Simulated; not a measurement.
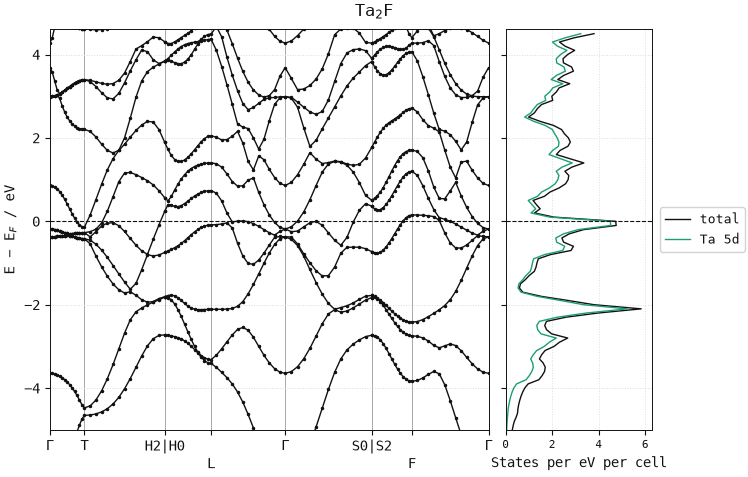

Band structure and density of states. Energies are counted from the Fermi level. The partial curves are projected on Löwdin-orthogonalised atomic shells.

**What lattice type does the k path imply?**

A rhombohedral lattice: the path Γ–T–H2|H0–L–Γ–S0|S2–F–Γ runs through the special points of its Brillouin zone.

The input:

```
crystal:
  lattice:
    - [1.5697567041, 0.9062994557, 5.7426595139]
    - [-1.5697567041, 0.9062994557, 5.7426595139]
    - [0.0, -1.8125989113, 5.7426595139]
  atoms:
    - { symbol: Ta, position: [0.7769918459, 0.7769918459, 0.7769918459] }
    - { symbol: Ta, position: [0.2230081541, 0.2230081541, 0.2230081541] }
    - { symbol: F, position: [0.0, 0.0, 0.0] }
basis:
  ecutwfc: 420
kpoints:
  mp_grid: { grid: [18, 18, 18] }
  band_path:
    path:
      - [[0.0, 0.0, 0.0], [0.5, 0.5, 0.5], [0.81672882, 0.18327118, 0.5]]
      - [[0.5, -0.18327118, 0.18327118], [0.5, 0.0, 0.0], [0.0, 0.0, 0.0], [0.34163559, -0.34163559, 0.0]]
      - [[0.65836441, 0.0, 0.34163559], [0.5, 0.0, 0.5], [0.0, 0.0, 0.0]]
    npoints: 14
hamiltonian:
  xc: pbe
scf:
  occupations: { method: gaussian, width: 0.1 }
  n_extra_bands: 7
output:
  forces: true
  stress: true
  eigenvalues: true
  populations: true
  dos: { projected: true, de: 0.02, nscf_kmesh: { grid: [22, 22, 22] } }
  bader: true
  write_density: true
  write_potential: true
  elf: true
  volumetric_format: npy
```

Command:
```bash
dft run input.yaml --threads 1 --pin off --max-ram 2560MiB --backend cpu --events-out ev --progress --plain --runs-dir out
```

**Does this material conduct, going by its bands?**

A metal: 4 bands cross the Fermi level along this path.

**What is the density of states at the Fermi level?**

The density of states at the Fermi level isn't well fixed here: it changes fast, and within 0.3 eV it runs from 1.2 to 4.7 per eV and cell.

**Which levels at L lie nearest to the Fermi level?**

At L the nearest levels lie 0.09 eV below and 0.74 eV above the Fermi level.

The structure is an invented one, so it need not be a known or stable phase. The electron count is odd and the run has no spin polarisation, so a magnetic state may lie lower. Spin-orbit coupling is left out, which matters for Ta.

Cost: the PBE single point behind this (3 atoms in its input) took 97 s of wall time on one thread of Intel Xeon Platinum 8488C (Sapphire Rapids), with a peak memory of 1 GiB. The host was shared, and the program was a development build.
